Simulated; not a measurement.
# Magnetic order in a calculation of CuF₂

CuF₂ in the tetragonal space group I4/mmm. Collinear spins, PBEsol+U. Arrows show the moments; their direction in space is only a way to draw them. Other atoms are drawn small. Thin lines mark a cell that repeats in the calculation.

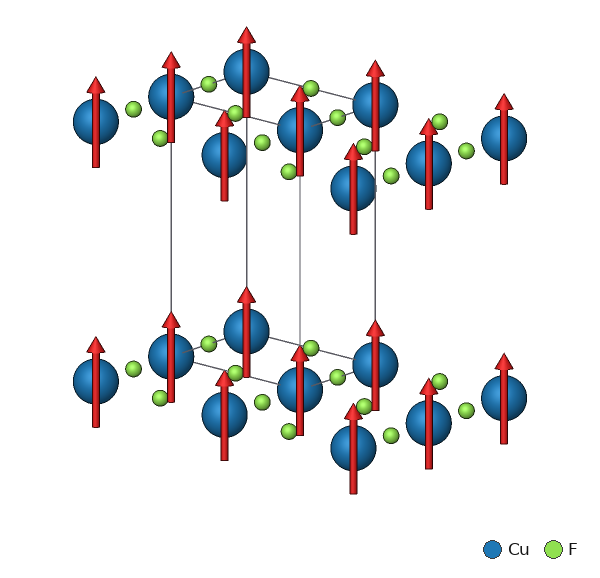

The Cu atoms carry 0.77 μB each, as the program attributes them to the atoms. The cell that ran holds one such atom, so the moments of all Cu atoms are parallel by construction. One run doesn't tell whether another order has a lower energy.

Run time: 29 s on 2 threads of Arm Neoverse V1, shared host (SCF, PBEsol+U, spin-polarised, CuF2, 3 atoms, k-mesh 12×12×12, cutoff 420 eV).
